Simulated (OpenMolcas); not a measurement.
# Ag²⁺ among point charges: CASSCF and CASPT2 levels and susceptibility

Aim: the splitting of the states of Ag²⁺ in the field of 6 point charges, its lowest levels with spin-orbit coupling and its magnetic susceptibility.

Method: state-averaged CASSCF and CASPT2, spin-orbit coupling by RASSI with atomic mean-field integrals. Code: OpenMolcas 26.06.

## 1. The atom as given

| Property | Result |
| --- | --- |
| Species | Ag²⁺ (silver, Z = 47, 45 electrons) |
| Basis | ANO-RCC-VDZP [6s5p3d1f], 43 functions |
| Scalar Hamiltonian | DKH2, point nucleus |
| Inactive shells | 1s 2s 2p 3s 3p 3d 4s 4p |
| Active space | 9 electrons in 5 orbitals (4d) |
| Some configurations of this space | 4d9 |
| Orbitals | optimised for each spin and parity, averaged over all roots |

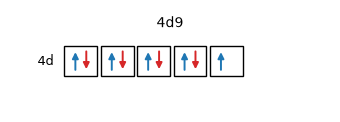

Occupation of the outer shells (arrows by Hund's rule).

The ion sits among 6 point charges of -1.5 e arranged as a trigonal antiprism (D3d), 1.96 Å from the ion, with a polar angle of 59.1° against the regular 54.74°.

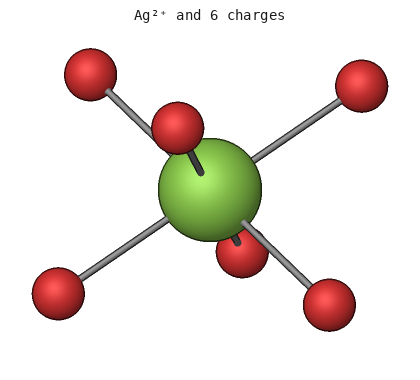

The ion and the point charges (red).

Each step is its own input file, run in one work folder so that later steps find the files of earlier ones. Labels, J, g values, rates, χT and fits are worked out afterwards by a script from the matrices that RASSI stores. The input lists half of the charges; inversion (Group=XYZ) makes the rest.

## 2. Basis and integrals

File a.inp:

```
&GATEWAY
Coord
1

Ag 0.0 0.0 0.0
Basis=ANO-RCC-VDZP
Group=XYZ
NoMove
AngMom=0.0 0.0 0.0
AMFI
XField
3 Angstrom 0
0.000000 1.682061 1.006116 -1.500000
1.456708 -0.841031 1.006116 -1.500000
1.456708 0.841031 -1.006116 -1.500000
&SEWARD
```

On the command line:

```sh
$ OMP_NUM_THREADS=1 MOLCAS_MEM=1689 MOLCAS_PROJECT=a pymolcas a.inp > a.log
```

Log:

```text
Basis set label: AG.ANO-RCC...6S5P3D1F.

      Electronic valence basis set:
      ------------------
      Associated Effective Charge  47.000000 au
      Associated Actual Charge     47.000000 au
      Nuclear Model: Point charge

      Shell  nPrim  nBasis  Cartesian Spherical Contaminant
         s      21       6        X
         p      18       5        X
         d      13       3                 X
         f       6       1                 X
                  Relativistic Douglas-Kroll-Hess integrals:
                    - DKH order of Hamiltonian: 2
                    - DKH order of Properties : 0
                  Atomic mean-field integrals
```

## 3. Reference wave functions, doublets of even parity, 5 roots

File a.inp:

```
&RASSCF
FileOrb=start.orb
Symmetry=1
Spin=2
nActEl=9 0 0
Inactive=9 9
Ras2=5 0
CIRoot=5 5 1
SDav=5
CIMx=300
Iter=120 100
PrWF=0.3
OrbListing=Nothing
MaxOrb=0
>>> COPY $Project.JobIph JOB001
```

start.orb holds the contracted functions of the basis, ordered by shell, or the orbitals of the step before.

Log:

```text
Wave function specifications:
      -----------------------------

      Number of closed shell electrons          36
      Number of electrons in active shells       9
      Max number of holes in RAS1 space          0
      Max nr of electrons in RAS3 space          0
      Number of inactive orbitals               18
      Number of active orbitals                  5
      Number of secondary orbitals              20
      Spin quantum number                      0.5
      State symmetry                             1
Orbital specifications:
      -----------------------

      Symmetry species                           1   2
                                                ag  au
      Frozen orbitals                            0   0
      Inactive orbitals                          9   9
      Active orbitals                            5   0
      RAS1 orbitals                              0   0
      RAS2 orbitals                              5   0
      RAS3 orbitals                              0   0
      Secondary orbitals                         7  13
      Deleted orbitals                           0   0
      Number of basis functions                 21  22
      Number of CSFs                             5
      Number of root(s) required                 5
      Iter CI   SX   CI       RASSCF       Energy    max ROT     max BLB   max BLB  Level Ln srch  Step   QN
          iter iter root      energy       change     param      element    value   shift minimum  type update
 Nr of preliminary CI iterations:   1
      Total energies have been shifted. Add                -5000.00 au
        1   1    8    0  -315.70438468    0.00E+00   6.63E-02   10  17 1  2.69E-01*  0.13   0.00    SX    NO
        2   1    8    0  -315.75985163   -5.55E-02*  3.26E-02    9  15 2  1.30E-01*  0.28   0.00    SX    NO
        3   1    8    0  -315.77297090   -1.31E-02*  1.47E-02   11  18 1  5.87E-02*  0.20   0.00    SX    NO
        4   1    7    0  -315.77585919   -2.89E-03*  8.26E-03   12  19 1 -3.16E-02*  0.23   0.00    SX    NO
        5   1    7    0  -315.77669119   -8.32E-04*  2.51E-03   11  18 1  1.57E-02*  0.21   0.68    QN   YES
        6   1    6    0  -315.77698115   -2.90E-04* -2.89E-03   12  15 1 -3.52E-03*  0.22   1.07    QN   YES
        7   1    6    0  -315.77699762   -1.65E-05* -3.07E-03   12  15 1 -2.00E-03*  0.22   2.07    LS   YES
        8   1    6    0  -315.77700361   -5.99E-06* -9.11E-04   11  18 1 -1.11E-03*  0.22   1.01    QN   YES
        9   1    6    0  -315.77700615   -2.54E-06*  1.25E-03   12  16 1 -5.49E-04*  0.22   1.52    QN   YES
       10   1    6    0  -315.77700732   -1.17E-06*  1.87E-03   12  16 1 -4.61E-04*  0.22   1.83    QN   YES
       11   1    6    0  -315.77700831   -9.90E-07* -1.33E-03    9  15 2 -3.77E-04*  0.22   1.59    QN   YES
       12   1    6    0  -315.77700874   -4.25E-07* -2.56E-04   11  18 1  1.99E-04*  0.22   1.32    QN   YES
       13   1    5    0  -315.77700880   -6.31E-08*  4.17E-05   13  20 1  3.70E-05   0.22   1.17    QN   YES
       14   1    4    0  -315.77700880   -3.03E-09   1.37E-05   10  20 1 -5.06E-06   0.22   1.10    QN   YES
      Convergence after 14 iterations
       15   1    4    0  -315.77700880   -6.91E-11   1.37E-05   12  19 1 -1.35E-06   0.22   1.10    QN   YES
      Natural orbitals and occupation numbers for root  1
      sym 1:   2.000000   1.000000   2.000000   2.000000   2.000000
      Natural orbitals and occupation numbers for root  2
      sym 1:   2.000000   2.000000   2.000000   1.000000   2.000000
      Natural orbitals and occupation numbers for root  3
      sym 1:   1.000000   2.000000   2.000000   2.000000   2.000000
::    RASSCF root number  1 Total energy:  -5315.79791022
::    RASSCF root number  2 Total energy:  -5315.79791017
::    RASSCF root number  3 Total energy:  -5315.76699992
::    RASSCF root number  4 Total energy:  -5315.76699992
::    RASSCF root number  5 Total energy:  -5315.75522378
```

## 4. RASSI: spin-orbit coupling between the states

File a.inp:

```
&RASSI
NrOfJobIphs=1 5
1 2 3 4 5
IphNames
JOB001
EJob
SpinOrbit
DIPRint=1.0
SOCoupling=1000.0
Subsets=2
Property=9
'ANGMOM' 1 'ANGMOM' 2 'ANGMOM' 3 'MLTPL  1' 1 'MLTPL  1' 2 'MLTPL  1' 3
'AMFI' 1 'AMFI' 2 'AMFI' 3
SOProperty=3
'ANGMOM' 1 'ANGMOM' 2 'ANGMOM' 3
```

Log:

```text
SPIN-FREE ENERGIES:
  (Shifted by EMIN (a.u.) =      -5315.7979102176)

 SF State       Relative EMIN(au)   Rel lowest level(eV)    D:o, cm**(-1)      L_eff

     1             0.0000000000        0.0000000000              0.0000         2.0
     2             0.0000000478        0.0000013007              0.0105         2.0
     3             0.0309102944        0.8411119601           6784.0255         2.0
     4             0.0309102944        0.8411119601           6784.0255         2.0
     5             0.0426864338        1.1615570379           9368.5893         2.0
     Dipole printing threshold changed to   1.00000000E+00
Eigenvalues of complex Hamiltonian:
   -----------------------------------
  (Shifted by EMIN (a.u.) =      -5315.7979102176)

 SO State       Relative EMIN(au)   Rel lowest level(eV)    D:o, cm**(-1)     J-value

     1            -0.0053529587        0.0000000000              0.0000         1.4
     2            -0.0053529587        0.0000000000              0.0000         1.4
     3             0.0003056713        0.1539791686           1241.9257         1.8
     4             0.0003056713        0.1539791686           1241.9257         1.8
     5             0.0268836072        0.8772016473           7075.1084         2.1
     6             0.0268836072        0.8772016473           7075.1084         2.1
     7             0.0348178506        1.0931034097           8816.4736         1.2
     8             0.0348178506        1.0931034097           8816.4736         1.2
     9             0.0478529000        1.4478051727          11677.3362         1.6
    10             0.0478529000        1.4478051727          11677.3362         1.6
Weights of the five most important spin-orbit-free states for each spin-orbit state.

 SO State  Total energy (au)           Spin-free states, spin, and weights
 -------------------------------------------------------------------------------------------------------
    1        -0.005353       1 0.5  0.4841    2 0.5  0.4841    5 0.5  0.0110    3 0.5  0.0104    4 0.5  0.0104
    2        -0.005353       1 0.5  0.4841    2 0.5  0.4841    5 0.5  0.0110    3 0.5  0.0104    4 0.5  0.0104
    3         0.000306       2 0.5  0.4495    1 0.5  0.4495    4 0.5  0.0505    3 0.5  0.0505    5 0.5  0.0000
    4         0.000306       2 0.5  0.4495    1 0.5  0.4495    4 0.5  0.0505    3 0.5  0.0505    5 0.5  0.0000
    5         0.026884       3 0.5  0.3877    4 0.5  0.3877    5 0.5  0.2184    2 0.5  0.0031    1 0.5  0.0031
    6         0.026884       3 0.5  0.3877    4 0.5  0.3877    5 0.5  0.2184    2 0.5  0.0031    1 0.5  0.0031
    7         0.034818       4 0.5  0.4495    3 0.5  0.4495    2 0.5  0.0505    1 0.5  0.0505    5 0.5  0.0000
    8         0.034818       4 0.5  0.4495    3 0.5  0.4495    2 0.5  0.0505    1 0.5  0.0505    5 0.5  0.0000
    9         0.047853       5 0.5  0.7706    3 0.5  0.1019    4 0.5  0.1019    2 0.5  0.0128    1 0.5  0.0128
   10         0.047853       5 0.5  0.7706    3 0.5  0.1019    4 0.5  0.1019    2 0.5  0.0128    1 0.5  0.0128
 -------------------------------------------------------------------------------------------------------
```

These steps took 1.9 s in all on 1 thread of Arm Neoverse V1, shared host.

States without spin-orbit coupling:

| state | degeneracy | E (cm-1) | free-ion L (%) |
| --- | --- | --- | --- |
| 2E | 2 | 0 | D (100) |
| 2E | 2 | 6784 | D (100) |
| 2A1 | 1 | 9369 | D (100) |

With spin-orbit coupling:

```csv
E (cm-1),Degeneracy,Label,2S+1,g
0.0,2,E1/2,2,0.27 0.27 4.49
1242,2,E3/2,2,0.00 0.00 1.98
7075,2,E1/2,2,0.92 2.14 2.14
8816,2,E3/2,2,0.00 0.00 1.50
11677,2,E1/2,2,0.41 0.41 1.41
```

Principal g values are given for doublets only; a zero marks a field direction without first-order Zeeman splitting.

Powder χT (cm³ K/mol): 0.64 at 2 K, 0.64 at 5 K, 0.64 at 10 K, 0.65 at 20 K, 0.66 at 50 K, 0.69 at 100 K, 0.72 at 150 K, 0.74 at 200 K, 0.77 at 250 K, 0.80 at 300 K.

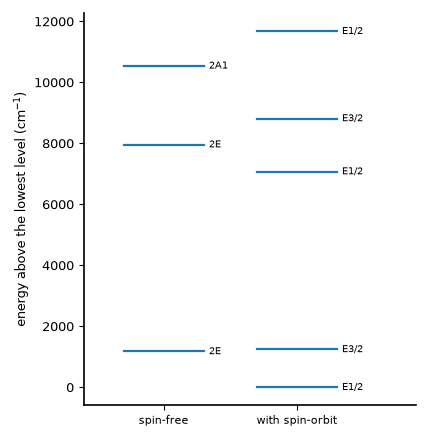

The states in the field without (left) and with (right) spin-orbit coupling.

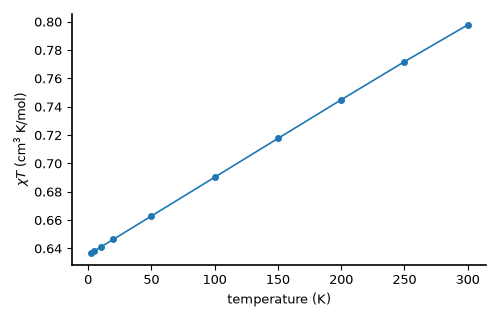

χT against temperature.

## 5. CASPT2: IPEA 0.25, imaginary shift 0.1 (closed shells correlated: 4s 4p)

File a.inp:

```
>>> COPY JOB001 $Project.JobIph
&CASPT2
Multistate=5 1 2 3 4 5
NoMult
Frozen=8 6
IPEA=0.25
Imaginary=0.1
MaxIter=60
WThr=0.0 0.3 0.05
PrWF=0.5
NoMix
```

Log:

```text
Orbital specifications:
      -----------------------

      Symmetry species                           1   2
                                                ag  au
      Frozen orbitals                            8   6
      Inactive orbitals                          1   3
      Active orbitals                            5   0
      Secondary orbitals                         7  13
      Deleted orbitals                           0   0
      Number of basis functions                 21  22
Type of calculation                        SS-CASPT2
      Fock operator                              state-specific
      IPEA shift                                 0.25
      Real shift                                 0.00
      Imaginary shift                            0.10
      The input orbitals will be transformed to quasi-canonical
Reference energy:       -5315.7979102176
      E2 (Non-variational):      -0.3413128121
      Shift correction:          -0.0001300445
      E2 (Variational):          -0.3414428565
      Total energy:           -5316.1393530741
      Residual norm:              0.0000004148
      Reference weight:           0.93959
      Contributions to the CASPT2 correlation energy
      Active & Virtual Only:         -0.1934754487
      One Inactive Excited:          -0.1105458728
      Two Inactive Excited:          -0.0372914906
Reference energy:       -5315.7979101698
      E2 (Non-variational):      -0.3411247317
      Shift correction:          -0.0001356841
      E2 (Variational):          -0.3412604158
      Total energy:           -5316.1391705856
      Residual norm:              0.0000004039
      Reference weight:           0.93973
      Contributions to the CASPT2 correlation energy
      Active & Virtual Only:         -0.1934550611
      One Inactive Excited:          -0.1103944517
      Two Inactive Excited:          -0.0372752189
::    CASPT2 Root  1     Total energy:  -5316.13935307
::    CASPT2 Root  2     Total energy:  -5316.13917059
::    CASPT2 Root  3     Total energy:  -5316.10662960
::    CASPT2 Root  4     Total energy:  -5316.10665041
::    CASPT2 Root  5     Total energy:  -5316.09377956
```

Time for this run: 0.57 s (1 thread of Arm Neoverse V1, shared host).

SS-CASPT2: lowest energy less the reference's lowest, -0.3414 hartree; reference weights 0.940.

States without spin-orbit coupling:

| state | degeneracy | E (cm-1) | free-ion L (%) |
| --- | --- | --- | --- |
| 2E | 2 | 0 | D (100) |
| 2E | 2 | 7160 | D (100) |
| 2A1 | 1 | 9982 | D (100) |

With spin-orbit coupling:

| E (cm-1) | Degeneracy | Label | 2S+1 | g |
| --- | --- | --- | --- | --- |
| 0 | 2 | E1/2 | 2 | 0.26 0.26 4.47 |
| 1260 | 2 | E3/2 | 2 | 0.00 0.00 1.90 |
| 7480 | 2 | E1/2 | 2 | 0.98 2.05 2.05 |
| 9140 | 2 | E3/2 | 2 | 0.00 0.00 1.47 |
| 12220 | 2 | E1/2 | 2 | 0.31 0.31 1.45 |

Powder χT (cm³ K/mol): 0.63 at 2 K, 0.63 at 5 K, 0.63 at 10 K, 0.64 at 20 K, 0.66 at 50 K, 0.68 at 100 K, 0.71 at 150 K, 0.74 at 200 K, 0.76 at 250 K, 0.79 at 300 K.

## 6. The methods side by side

A. CASSCF
B. SS-CASPT2, IPEA 0.25, imaginary shift 0.1 (closed shells correlated: 4s 4p)

| method | ground state | first state of that spin (cm-1) | first gap with spin-orbit (cm-1) | χT at 300 K |
| --- | --- | --- | --- | --- |
| A | 2E | 2E 6784 | 1241.9 | 0.80 |
| B | 2E | 2E 7160 | 1264.2 | 0.79 |

## 7. Results

```
                                            quantity                                                                        value
                                              method  SS-CASPT2, IPEA 0.25, imaginary shift 0.1 (closed shells correlated: 4s 4p)
                              spin-free ground state                                               2E, 2-fold in its orbital part
first state of the same spin within the active space                                                              2E at 7160 cm⁻¹
                                        lowest level                                            2-fold E1/2, g = 0.26, 0.26, 4.47
                                          next level                                                                  1264.2 cm⁻¹
                                         χT at 300 K                                                               0.79 cm³ K/mol
                           effective moment at 300 K                                                                      2.51 μB
```

Cost by method:

| method | time of its own steps | time with the reference |
| --- | --- | --- |
| A. CASSCF | 1.9 s | 1.9 s |
| B. SS-CASPT2, IPEA 0.25, imaginary shift 0.1, +4s 4p | 0.57 s | 2.4 s |

Times are of one thread on a shared host.

The spin-free ground state (2E) comes to 100 % from free-ion D terms and keeps the highest spin of the shell. χT at 300 K is 0.79, against 0.38 cm³ K/mol for the spin alone, so orbital moment adds to it. CASPT2 does not keep the components of a term degenerate, and the means are used. The field of point charges can differ much from that of real complexes. This is an electrostatic model: the charges have no orbitals.
